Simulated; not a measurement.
**CHNSi (triplet): PBE, BLYP, r2SCAN, B97M-V, PBE0, B3LYP over vertical spin and charge gaps, def2-QZVPP**

How well do these functionals follow the top wave-function level for CHNSi (triplet) over vertical spin and charge gaps?

Program: an electronic-structure code, Gaussian basis. Level of theory: def2-QZVPP, all electrons in the functionals. These are calculated values, not measurements.

To be run: PBE, BLYP, r2SCAN, B97M-V, PBE0, B3LYP, at charge 0, triplet; charge 0, singlet; charge 0, quintet; charge 1, doublet; charge 1, quartet.

2 further runs of the same task are left out: 2 set aside as unsound or not needed. Runs told in other sessions of the task aren't counted.

## (1) The system

The geometry is a PBE0/def2-TZVP stationary point (not a proven minimum).

4 atoms, charge 0, spin multiplicity 3.

Atoms are counted from 1 here; the program's logs count them from 0.

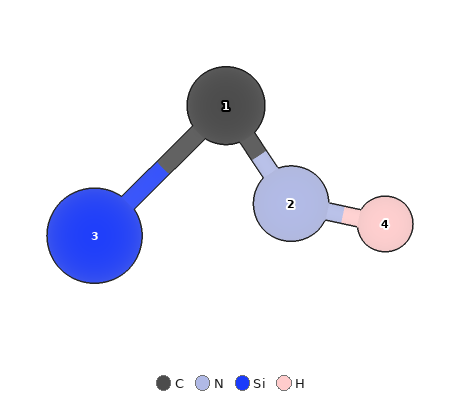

The structure; carbon dark grey, nitrogen light blue, silicon blue, hydrogen pink; atoms are numbered from 1 in the order of the file.

No dispersion term is added; B97M-V holds VV10 nonlocal correlation. B3LYP takes the VWN-RPA correlation.

The geometry shown and the zero of energy belong to the point charge 0, triplet. The yardstick, UCCSD(T), and other wave-function levels (R restricted, U unrestricted, valence and pair active spaces) come from earlier runs.

## (2) PBE, charge 0, triplet

File in.yaml:

```yaml
crystal:
  periodic: [false, false, false]
  atoms:
    - {symbol: C, position_ang: [0.000000, -0.784833, 0.780179]}
    - {symbol: N, position_ang: [0.000000, 0.409287, 1.114041]}
    - {symbol: Si, position_ang: [0.000000, 0.098619, -0.960690]}
    - {symbol: H, position_ang: [0.000000, 0.916592, 1.991118]}
basis:
  gaussian: {orbitals: "def2-QZVPP.json"}
magnetization: {spin_polarized: true, initial_magnetization: 2}
hamiltonian: {xc: {name: PBE}}
output: {orbitals: {seedname: orbitals}}
```

Launch:

```
$ dft run in.yaml --threads 1 --pin off --events-out ev --progress --plain --max-ram 2393MiB
```

Standard output, cut to the lines that bear on the results:

```text
Functional definition: PBE
  name "PBE"
  cite "Perdew, Burke & Ernzerhof, Phys. Rev. Lett. 77, 3865 (1996) doi:10.1103/PhysRevLett.77.3865"
  parent pbe
[...]
757 factors; their error is unknown
[...]
mean field -10410.98534216 eV, -382.5966545051 hartree, gradient 4.2e-5 eV, S^2 2.009752; 1 other end points of the search recorded, 0 dependent functions left out
reference -10410.98538092 eV, -382.5966559294 hartree; 15, 13 occupied and 199, 201 virtual orbitals, 757 factors
Total energy: -10410.98538092 eV, -382.5966559294 hartree
```

Wall time 10 s (1 thread of Arm Neoverse V1, shared host); peak memory 0.27 GiB.

From the report: ⟨S²⟩ of the determinant 2.010 (pure triplet: 2.00).

## (3) PBE, charge 0, singlet

Changes to in.yaml since step 2:

```diff
@@ -9,3 +9,3 @@
   gaussian: {orbitals: "def2-QZVPP.json"}
-magnetization: {spin_polarized: true, initial_magnetization: 2}
+magnetization: {spin_polarized: true, initial_magnetization: 0}
 hamiltonian: {xc: {name: PBE}}
```

Launched as before.

Standard output, cut to the lines that bear on the results:

```text
Functional definition: PBE
  name "PBE"
  cite "Perdew, Burke & Ernzerhof, Phys. Rev. Lett. 77, 3865 (1996) doi:10.1103/PhysRevLett.77.3865"
  parent pbe
[...]
757 factors; their error is unknown
[...]
mean field -10411.09502258 eV, -382.6006851861 hartree, gradient 5.7e-6 eV, S^2 0.453120; 11 other end points of the search recorded, 0 dependent functions left out
reference -10411.09505928 eV, -382.6006865348 hartree; 14, 14 occupied and 200, 200 virtual orbitals, 757 factors
Total energy: -10411.09505928 eV, -382.6006865348 hartree
```

It took 39 s on 1 thread of Arm Neoverse V1, shared host; peak memory 0.48 GiB.

From the report: ⟨S²⟩ of the determinant 0.453 (pure singlet: 0.00).

From charge 0, triplet: -10.6 kJ/mol.

## (4) PBE, charge 0, quintet

Changes to in.yaml since step 3:

```diff
@@ -9,3 +9,3 @@
   gaussian: {orbitals: "def2-QZVPP.json"}
-magnetization: {spin_polarized: true, initial_magnetization: 0}
+magnetization: {spin_polarized: true, initial_magnetization: 4}
 hamiltonian: {xc: {name: PBE}}
```

The command is unchanged.

Standard output, cut to the lines that bear on the results:

```text
Functional definition: PBE
  name "PBE"
  cite "Perdew, Burke & Ernzerhof, Phys. Rev. Lett. 77, 3865 (1996) doi:10.1103/PhysRevLett.77.3865"
  parent pbe
[...]
757 factors; their error is unknown
[...]
mean field -10407.02245613 eV, -382.4510211295 hartree, gradient 2.2e-5 eV, S^2 6.003847; 5 other end points of the search recorded, 0 dependent functions left out
reference -10407.02249928 eV, -382.4510227154 hartree; 16, 12 occupied and 198, 202 virtual orbitals, 757 factors
Total energy: -10407.02249928 eV, -382.4510227154 hartree
```

It took 19 s on 1 thread of Arm Neoverse V1, shared host; peak memory 0.4 GiB.

From the report: ⟨S²⟩ of the determinant 6.004 (pure quintet: 6.00).

From charge 0, triplet: +382.4 kJ/mol.

## (5) PBE, charge 1, doublet

Changes to in.yaml since step 4:

```diff
@@ -9,3 +9,4 @@
   gaussian: {orbitals: "def2-QZVPP.json"}
-magnetization: {spin_polarized: true, initial_magnetization: 4}
+total_charge: 1
+magnetization: {spin_polarized: true, initial_magnetization: 1}
 hamiltonian: {xc: {name: PBE}}
```

The command is unchanged.

Standard output, cut to the lines that bear on the results:

```text
Functional definition: PBE
  name "PBE"
  cite "Perdew, Burke & Ernzerhof, Phys. Rev. Lett. 77, 3865 (1996) doi:10.1103/PhysRevLett.77.3865"
  parent pbe
[...]
757 factors; their error is unknown
[...]
mean field -10403.86059357 eV, -382.3348248235 hartree, gradient 3.0e-5 eV, S^2 0.756463; 3 other end points of the search recorded, 0 dependent functions left out
reference -10403.86063185 eV, -382.3348262304 hartree; 14, 13 occupied and 200, 201 virtual orbitals, 757 factors
Total energy: -10403.86063185 eV, -382.3348262304 hartree
```

Run time: 17 s. Hardware: 1 thread of Arm Neoverse V1, shared host; peak memory 0.39 GiB.

From the report: ⟨S²⟩ of the determinant 0.756 (pure doublet: 0.75).

From charge 0, triplet: +687.4 kJ/mol.

## (6) PBE, charge 1, quartet

Changes to in.yaml since step 5:

```diff
@@ -10,3 +10,3 @@
 total_charge: 1
-magnetization: {spin_polarized: true, initial_magnetization: 1}
+magnetization: {spin_polarized: true, initial_magnetization: 3}
 hamiltonian: {xc: {name: PBE}}
```

Launched as before.

Standard output, cut to the lines that bear on the results:

```text
Functional definition: PBE
  name "PBE"
  cite "Perdew, Burke & Ernzerhof, Phys. Rev. Lett. 77, 3865 (1996) doi:10.1103/PhysRevLett.77.3865"
  parent pbe
[...]
757 factors; their error is unknown
[...]
mean field -10400.79208421 eV, -382.2220591847 hartree, gradient 1.5e-5 eV, S^2 3.754628; 0 other end points of the search recorded, 0 dependent functions left out
reference -10400.79212789 eV, -382.2220607899 hartree; 15, 12 occupied and 199, 202 virtual orbitals, 757 factors
Total energy: -10400.79212789 eV, -382.2220607899 hartree
```

Wall time 7 s (1 thread of Arm Neoverse V1, shared host).

From the report: ⟨S²⟩ of the determinant 3.755 (pure quartet: 3.75).

From charge 0, triplet: +983.5 kJ/mol.

## (7) BLYP, charge 0, triplet

Changes to in.yaml since step 6:

```diff
@@ -9,5 +9,3 @@
   gaussian: {orbitals: "def2-QZVPP.json"}
-total_charge: 1
-magnetization: {spin_polarized: true, initial_magnetization: 3}
-hamiltonian: {xc: {name: PBE}}
-output: {orbitals: {seedname: orbitals}}
+magnetization: {spin_polarized: true, initial_magnetization: 2}
+hamiltonian: {xc: {name: BLYP}}
```

Launched as before.

Standard output, cut to the lines that bear on the results:

```text
Functional definition: BLYP
  name "BLYP"
  cite "Becke, Phys. Rev. A 38, 3098 (1988) doi:10.1103/PhysRevA.38.3098"
  cite "Lee, Yang & Parr, Phys. Rev. B 37, 785 (1988) doi:10.1103/PhysRevB.37.785"
[...]
757 factors; their error is unknown
[...]
mean field -10417.53222852 eV, -382.8372481411 hartree, gradient 2.0e-5 eV, S^2 2.007409; 1 other end points of the search recorded, 0 dependent functions left out
reference -10417.53250015 eV, -382.8372581234 hartree; 15, 13 occupied and 199, 201 virtual orbitals, 757 factors
Total energy: -10417.53250015 eV, -382.8372581234 hartree
```

Run time: 11 s. Hardware: 1 thread of Arm Neoverse V1, shared host; peak memory 0.27 GiB.

From the report: ⟨S²⟩ of the determinant 2.007 (pure triplet: 2.00).

## (8) BLYP, charge 0, singlet

Changes to in.yaml since step 7:

```diff
@@ -9,3 +9,3 @@
   gaussian: {orbitals: "def2-QZVPP.json"}
-magnetization: {spin_polarized: true, initial_magnetization: 2}
+magnetization: {spin_polarized: true, initial_magnetization: 0}
 hamiltonian: {xc: {name: BLYP}}
```

Same command.

Standard output, cut to the lines that bear on the results:

```text
Functional definition: BLYP
  name "BLYP"
  cite "Becke, Phys. Rev. A 38, 3098 (1988) doi:10.1103/PhysRevA.38.3098"
  cite "Lee, Yang & Parr, Phys. Rev. B 37, 785 (1988) doi:10.1103/PhysRevB.37.785"
[...]
757 factors; their error is unknown
[...]
mean field -10417.71744910 eV, -382.8440548719 hartree, gradient 1.2e-5 eV, S^2 0.382464; 12 other end points of the search recorded, 0 dependent functions left out
reference -10417.71772301 eV, -382.8440649380 hartree; 14, 14 occupied and 200, 200 virtual orbitals, 757 factors
Total energy: -10417.71772301 eV, -382.8440649380 hartree
```

Wall time 44 s (1 thread of Arm Neoverse V1, shared host); peak memory 0.48 GiB.

From the report: ⟨S²⟩ of the determinant 0.382 (pure singlet: 0.00).

From charge 0, triplet: -17.9 kJ/mol.

## (9) BLYP, charge 0, quintet

Changes to in.yaml since step 8:

```diff
@@ -9,3 +9,3 @@
   gaussian: {orbitals: "def2-QZVPP.json"}
-magnetization: {spin_polarized: true, initial_magnetization: 0}
+magnetization: {spin_polarized: true, initial_magnetization: 4}
 hamiltonian: {xc: {name: BLYP}}
```

Launched as before.

Standard output, cut to the lines that bear on the results:

```text
Functional definition: BLYP
  name "BLYP"
  cite "Becke, Phys. Rev. A 38, 3098 (1988) doi:10.1103/PhysRevA.38.3098"
  cite "Lee, Yang & Parr, Phys. Rev. B 37, 785 (1988) doi:10.1103/PhysRevB.37.785"
[...]
757 factors; their error is unknown
[...]
mean field -10413.31816839 eV, -382.6823842879 hartree, gradient 8.0e-6 eV, S^2 6.004171; 4 other end points of the search recorded, 0 dependent functions left out
reference -10413.31844684 eV, -382.6823945206 hartree; 16, 12 occupied and 198, 202 virtual orbitals, 757 factors
Total energy: -10413.31844684 eV, -382.6823945206 hartree
```

Wall time 20 s (1 thread of Arm Neoverse V1, shared host); peak memory 0.4 GiB.

From the report: ⟨S²⟩ of the determinant 6.004 (pure quintet: 6.00).

From charge 0, triplet: +406.6 kJ/mol.

## (10) BLYP, charge 1, doublet

Changes to in.yaml since step 9:

```diff
@@ -9,3 +9,4 @@
   gaussian: {orbitals: "def2-QZVPP.json"}
-magnetization: {spin_polarized: true, initial_magnetization: 4}
+total_charge: 1
+magnetization: {spin_polarized: true, initial_magnetization: 1}
 hamiltonian: {xc: {name: BLYP}}
```

Launched as before.

Standard output, cut to the lines that bear on the results:

```text
Functional definition: BLYP
  name "BLYP"
  cite "Becke, Phys. Rev. A 38, 3098 (1988) doi:10.1103/PhysRevA.38.3098"
  cite "Lee, Yang & Parr, Phys. Rev. B 37, 785 (1988) doi:10.1103/PhysRevB.37.785"
[...]
757 factors; their error is unknown
[...]
mean field -10410.62128236 eV, -382.5832755542 hartree, gradient 1.4e-5 eV, S^2 0.755073; 3 other end points of the search recorded, 0 dependent functions left out
reference -10410.62156202 eV, -382.5832858315 hartree; 14, 13 occupied and 200, 201 virtual orbitals, 757 factors
Total energy: -10410.62156202 eV, -382.5832858315 hartree
```

Wall time 19 s (1 thread of Arm Neoverse V1, shared host); peak memory 0.39 GiB.

From the report: ⟨S²⟩ of the determinant 0.755 (pure doublet: 0.75).

From charge 0, triplet: +666.8 kJ/mol.

## (11) BLYP, charge 1, quartet

Changes to in.yaml since step 10:

```diff
@@ -10,3 +10,3 @@
 total_charge: 1
-magnetization: {spin_polarized: true, initial_magnetization: 1}
+magnetization: {spin_polarized: true, initial_magnetization: 3}
 hamiltonian: {xc: {name: BLYP}}
```

The command is unchanged.

Standard output, cut to the lines that bear on the results:

```text
Functional definition: BLYP
  name "BLYP"
  cite "Becke, Phys. Rev. A 38, 3098 (1988) doi:10.1103/PhysRevA.38.3098"
  cite "Lee, Yang & Parr, Phys. Rev. B 37, 785 (1988) doi:10.1103/PhysRevB.37.785"
[...]
757 factors; their error is unknown
[...]
mean field -10407.34372772 eV, -382.4628276428 hartree, gradient 3.2e-5 eV, S^2 3.753571; 0 other end points of the search recorded, 0 dependent functions left out
reference -10407.34401122 eV, -382.4628380610 hartree; 15, 12 occupied and 199, 202 virtual orbitals, 757 factors
Total energy: -10407.34401122 eV, -382.4628380610 hartree
```

It took 7.5 s on 1 thread of Arm Neoverse V1, shared host.

From the report: ⟨S²⟩ of the determinant 3.754 (pure quartet: 3.75).

From charge 0, triplet: +983.0 kJ/mol.

## (12) r2SCAN, charge 0, triplet

Changes to in.yaml since step 11:

```diff
@@ -9,4 +9,3 @@
   gaussian: {orbitals: "def2-QZVPP.json"}
-total_charge: 1
-magnetization: {spin_polarized: true, initial_magnetization: 3}
-hamiltonian: {xc: {name: BLYP}}
+magnetization: {spin_polarized: true, initial_magnetization: 2}
+hamiltonian: {xc: {name: r2SCAN}}
```

The command is unchanged.

Standard output, cut to the lines that bear on the results:

```text
Functional definition: r2SCAN
  name "r2SCAN"
  cite "Furness, Kaplan, Ning, Perdew & Sun, J. Phys. Chem. Lett. 11, 8208 (2020) doi:10.1021/acs.jpclett.0c02405"
  cite "Furness, Kaplan, Ning, Perdew & Sun, J. Phys. Chem. Lett. 11, 9248 (2020) doi:10.1021/acs.jpclett.0c03077"
  parent r2scan
[...]
757 factors; their error is unknown
[...]
mean field -10415.69255071 eV, -382.7696412285 hartree, gradient 6.3e-5 eV, S^2 2.026159; 0 other end points of the search recorded, 0 dependent functions left out
reference -10415.69256693 eV, -382.7696418249 hartree; 15, 13 occupied and 199, 201 virtual orbitals, 757 factors
Total energy: -10415.69256693 eV, -382.7696418249 hartree
```

It took 15 s on 1 thread of Arm Neoverse V1, shared host; peak memory 0.29 GiB.

From the report: ⟨S²⟩ of the determinant 2.026 (pure triplet: 2.00).

## (13) r2SCAN, charge 0, singlet

Changes to in.yaml since step 12:

```diff
@@ -9,3 +9,3 @@
   gaussian: {orbitals: "def2-QZVPP.json"}
-magnetization: {spin_polarized: true, initial_magnetization: 2}
+magnetization: {spin_polarized: true, initial_magnetization: 0}
 hamiltonian: {xc: {name: r2SCAN}}
```

Launched as before.

Standard output, cut to the lines that bear on the results:

```text
Functional definition: r2SCAN
  name "r2SCAN"
  cite "Furness, Kaplan, Ning, Perdew & Sun, J. Phys. Chem. Lett. 11, 8208 (2020) doi:10.1021/acs.jpclett.0c02405"
  cite "Furness, Kaplan, Ning, Perdew & Sun, J. Phys. Chem. Lett. 11, 9248 (2020) doi:10.1021/acs.jpclett.0c03077"
  parent r2scan
[...]
757 factors; their error is unknown
[...]
mean field -10415.68783681 eV, -382.7694679959 hartree, gradient 9.2e-6 eV, S^2 0.568648; 12 other end points of the search recorded, 0 dependent functions left out
reference -10415.68785273 eV, -382.7694685810 hartree; 14, 14 occupied and 200, 200 virtual orbitals, 757 factors
Total energy: -10415.68785273 eV, -382.7694685810 hartree
```

Wall time 1.9 min (1 thread of Arm Neoverse V1, shared host); peak memory 0.61 GiB.

From the report: ⟨S²⟩ of the determinant 0.569 (pure singlet: 0.00). The determinant of r2SCAN (⟨S²⟩ 0.57) is far from a pure spin state, so its energy mixes those of several spin states; that is harmless only where they are near-degenerate.

From charge 0, triplet: +0.5 kJ/mol.

## (14) r2SCAN, charge 0, quintet

Changes to in.yaml since step 13:

```diff
@@ -9,3 +9,3 @@
   gaussian: {orbitals: "def2-QZVPP.json"}
-magnetization: {spin_polarized: true, initial_magnetization: 0}
+magnetization: {spin_polarized: true, initial_magnetization: 4}
 hamiltonian: {xc: {name: r2SCAN}}
```

Same command.

Standard output, cut to the lines that bear on the results:

```text
Functional definition: r2SCAN
  name "r2SCAN"
  cite "Furness, Kaplan, Ning, Perdew & Sun, J. Phys. Chem. Lett. 11, 8208 (2020) doi:10.1021/acs.jpclett.0c02405"
  cite "Furness, Kaplan, Ning, Perdew & Sun, J. Phys. Chem. Lett. 11, 9248 (2020) doi:10.1021/acs.jpclett.0c03077"
  parent r2scan
[...]
757 factors; their error is unknown
[...]
mean field -10412.01541671 eV, -382.6345090467 hartree, gradient 3.4e-5 eV, S^2 6.011707; 3 other end points of the search recorded, 0 dependent functions left out
reference -10412.01543410 eV, -382.6345096855 hartree; 16, 12 occupied and 198, 202 virtual orbitals, 757 factors
Total energy: -10412.01543410 eV, -382.6345096855 hartree
```

Wall time 40 s (1 thread of Arm Neoverse V1, shared host); peak memory 0.45 GiB.

From the report: ⟨S²⟩ of the determinant 6.012 (pure quintet: 6.00).

From charge 0, triplet: +354.8 kJ/mol.

## (15) r2SCAN, charge 1, doublet

Changes to in.yaml since step 14:

```diff
@@ -9,3 +9,4 @@
   gaussian: {orbitals: "def2-QZVPP.json"}
-magnetization: {spin_polarized: true, initial_magnetization: 4}
+total_charge: 1
+magnetization: {spin_polarized: true, initial_magnetization: 1}
 hamiltonian: {xc: {name: r2SCAN}}
```

Launched as before.

Standard output, cut to the lines that bear on the results:

```text
Functional definition: r2SCAN
  name "r2SCAN"
  cite "Furness, Kaplan, Ning, Perdew & Sun, J. Phys. Chem. Lett. 11, 8208 (2020) doi:10.1021/acs.jpclett.0c02405"
  cite "Furness, Kaplan, Ning, Perdew & Sun, J. Phys. Chem. Lett. 11, 9248 (2020) doi:10.1021/acs.jpclett.0c03077"
  parent r2scan
[...]
757 factors; their error is unknown
[...]
mean field -10408.46607746 eV, -382.5040732351 hartree, gradient 2.7e-5 eV, S^2 0.763016; 1 other end points of the search recorded, 0 dependent functions left out
reference -10408.46609139 eV, -382.5040737467 hartree; 14, 13 occupied and 200, 201 virtual orbitals, 757 factors
Total energy: -10408.46609139 eV, -382.5040737467 hartree
```

It took 17 s on 1 thread of Arm Neoverse V1, shared host; peak memory 0.42 GiB.

From the report: ⟨S²⟩ of the determinant 0.763 (pure doublet: 0.75).

From charge 0, triplet: +697.2 kJ/mol.

## (16) r2SCAN, charge 1, quartet

Changes to in.yaml since step 15:

```diff
@@ -10,3 +10,3 @@
 total_charge: 1
-magnetization: {spin_polarized: true, initial_magnetization: 1}
+magnetization: {spin_polarized: true, initial_magnetization: 3}
 hamiltonian: {xc: {name: r2SCAN}}
```

The command is unchanged.

Standard output, cut to the lines that bear on the results:

```text
Functional definition: r2SCAN
  name "r2SCAN"
  cite "Furness, Kaplan, Ning, Perdew & Sun, J. Phys. Chem. Lett. 11, 8208 (2020) doi:10.1021/acs.jpclett.0c02405"
  cite "Furness, Kaplan, Ning, Perdew & Sun, J. Phys. Chem. Lett. 11, 9248 (2020) doi:10.1021/acs.jpclett.0c03077"
  parent r2scan
[...]
757 factors; their error is unknown
[...]
mean field -10405.62300274 eV, -382.3995921660 hartree, gradient 3.9e-5 eV, S^2 3.760218; 0 other end points of the search recorded, 0 dependent functions left out
reference -10405.62301884 eV, -382.3995927577 hartree; 15, 12 occupied and 199, 202 virtual orbitals, 757 factors
Total energy: -10405.62301884 eV, -382.3995927577 hartree
```

Wall time 14 s (1 thread of Arm Neoverse V1, shared host); peak memory 0.42 GiB.

From the report: ⟨S²⟩ of the determinant 3.760 (pure quartet: 3.75).

From charge 0, triplet: +971.6 kJ/mol.

## (17) B97M-V, charge 0, triplet

Changes to in.yaml since step 16:

```diff
@@ -9,4 +9,3 @@
   gaussian: {orbitals: "def2-QZVPP.json"}
-total_charge: 1
-magnetization: {spin_polarized: true, initial_magnetization: 3}
-hamiltonian: {xc: {name: r2SCAN}}
+magnetization: {spin_polarized: true, initial_magnetization: 2}
+hamiltonian: {xc: {name: B97M-V}}
```

Launched as before.

Standard output, cut to the lines that bear on the results:

```text
Functional definition: B97M-V
  name "B97M-V"
  cite "Mardirossian & Head-Gordon, J. Chem. Phys. 142, 074111 (2015) doi:10.1063/1.4907719"
  cite "Becke, J. Chem. Phys. 107, 8554 (1997) doi:10.1063/1.475007"
  cite "Vydrov & Van Voorhis, J. Chem. Phys. 133, 244103 (2010) doi:10.1063/1.3521275"
  # Of w^i u^j: cxij and so on, Table III.
[...]
  gx(w, u) = cx00 + cx01*u + cx02*u^2 + (cx10 + cx11*u)*w
[...]
  gos(w, u) = cos00 + cos01*u + cos03*u^3 + cos10*w + cos32*w^3*u^2
[...]
      + integral(e_c_pw_mod_opposite_spin*gos(b97_w_opposite, b97_u_opposite)) + vv10(b, c)
757 factors; their error is unknown
[...]
mean field -10415.49383657 eV, -382.7623386185 hartree, gradient 3.1e-5 eV, S^2 2.013808; 0 other end points of the search recorded, 0 dependent functions left out
reference -10415.49389287 eV, -382.7623406875 hartree; 15, 13 occupied and 199, 201 virtual orbitals, 757 factors
Total energy: -10415.49389287 eV, -382.7623406875 hartree
```

Wall time 28 s (1 thread of Arm Neoverse V1, shared host); peak memory 0.48 GiB.

From the report: ⟨S²⟩ of the determinant 2.014 (pure triplet: 2.00).

## (18) B97M-V, charge 0, singlet

Changes to in.yaml since step 17:

```diff
@@ -9,3 +9,3 @@
   gaussian: {orbitals: "def2-QZVPP.json"}
-magnetization: {spin_polarized: true, initial_magnetization: 2}
+magnetization: {spin_polarized: true, initial_magnetization: 0}
 hamiltonian: {xc: {name: B97M-V}}
```

The command is unchanged.

Standard output, cut to the lines that bear on the results:

```text
Functional definition: B97M-V
  name "B97M-V"
  cite "Mardirossian & Head-Gordon, J. Chem. Phys. 142, 074111 (2015) doi:10.1063/1.4907719"
  cite "Becke, J. Chem. Phys. 107, 8554 (1997) doi:10.1063/1.475007"
  cite "Vydrov & Van Voorhis, J. Chem. Phys. 133, 244103 (2010) doi:10.1063/1.3521275"
  # Of w^i u^j: cxij and so on, Table III.
[...]
  gx(w, u) = cx00 + cx01*u + cx02*u^2 + (cx10 + cx11*u)*w
[...]
  gos(w, u) = cos00 + cos01*u + cos03*u^3 + cos10*w + cos32*w^3*u^2
[...]
      + integral(e_c_pw_mod_opposite_spin*gos(b97_w_opposite, b97_u_opposite)) + vv10(b, c)
757 factors; their error is unknown
[...]
mean field -10415.62689924 eV, -382.7672285816 hartree, gradient 1.0e-5 eV, S^2 0.317503; 13 other end points of the search recorded, 0 dependent functions left out
reference -10415.62695244 eV, -382.7672305366 hartree; 14, 14 occupied and 200, 200 virtual orbitals, 757 factors
Total energy: -10415.62695244 eV, -382.7672305366 hartree
```

Wall time 2 min (1 thread of Arm Neoverse V1, shared host); peak memory 0.61 GiB.

From the report: ⟨S²⟩ of the determinant 0.318 (pure singlet: 0.00).

From charge 0, triplet: -12.8 kJ/mol.

[end of part 1 of 2]
